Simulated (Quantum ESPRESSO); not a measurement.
# KI: infrared lines

KI, cubic, space group Pm3̄m (No. 221), a = 4.124 Å. The modes were computed with LDA in Quantum ESPRESSO (a plane-wave cutoff of 544 eV and 6 × 6 × 6 k-points), at the computed lattice constants. Each line is drawn with a width of 4 cm⁻¹, chosen for the plot; the lines are those of transverse modes, and the longitudinal ones of polar modes lie higher.

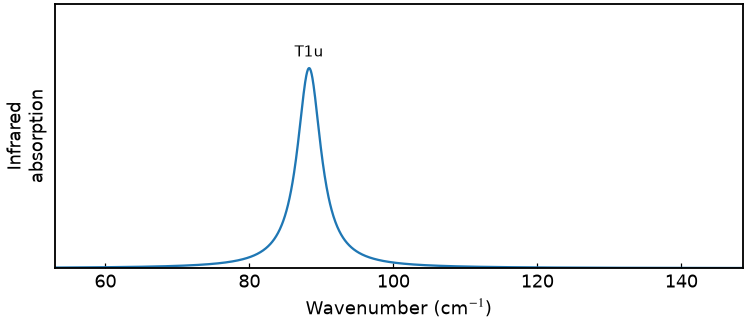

With two atoms in the primitive cell there are 3 optical modes. The two transverse ones lie at 88.3 cm⁻¹; the longitudinal one is lifted by its electric field.

This is not the usual form of KI, which has the space group Fm3̄m.

Wall times in the study that this comes from, which may hold more runs than are used here (LDA, KI, 2 atoms, k-mesh 6×6×6, cutoff 40 Ry), on shared hosts:

| program | run | q-mesh | hardware | wall time |
| --- | --- | --- | --- | --- |
| Quantum ESPRESSO's pw.x | SCF | – | 4 MPI ranks of Arm Neoverse V2 | 3.6 s |
| Quantum ESPRESSO's ph.x | phonons by linear response | 2×2×2 | 4 MPI ranks of Arm Neoverse V2 | 1.8 min |
| Quantum ESPRESSO's dynmat.x | zone-centre modes, IR and Raman | – | 1 thread of Arm Neoverse V2 | 0.47 s |

Each time is that of one step. Some steps read the files of earlier runs, which need not all be listed here.

[This study's Quantum ESPRESSO runs used version 7.5.]
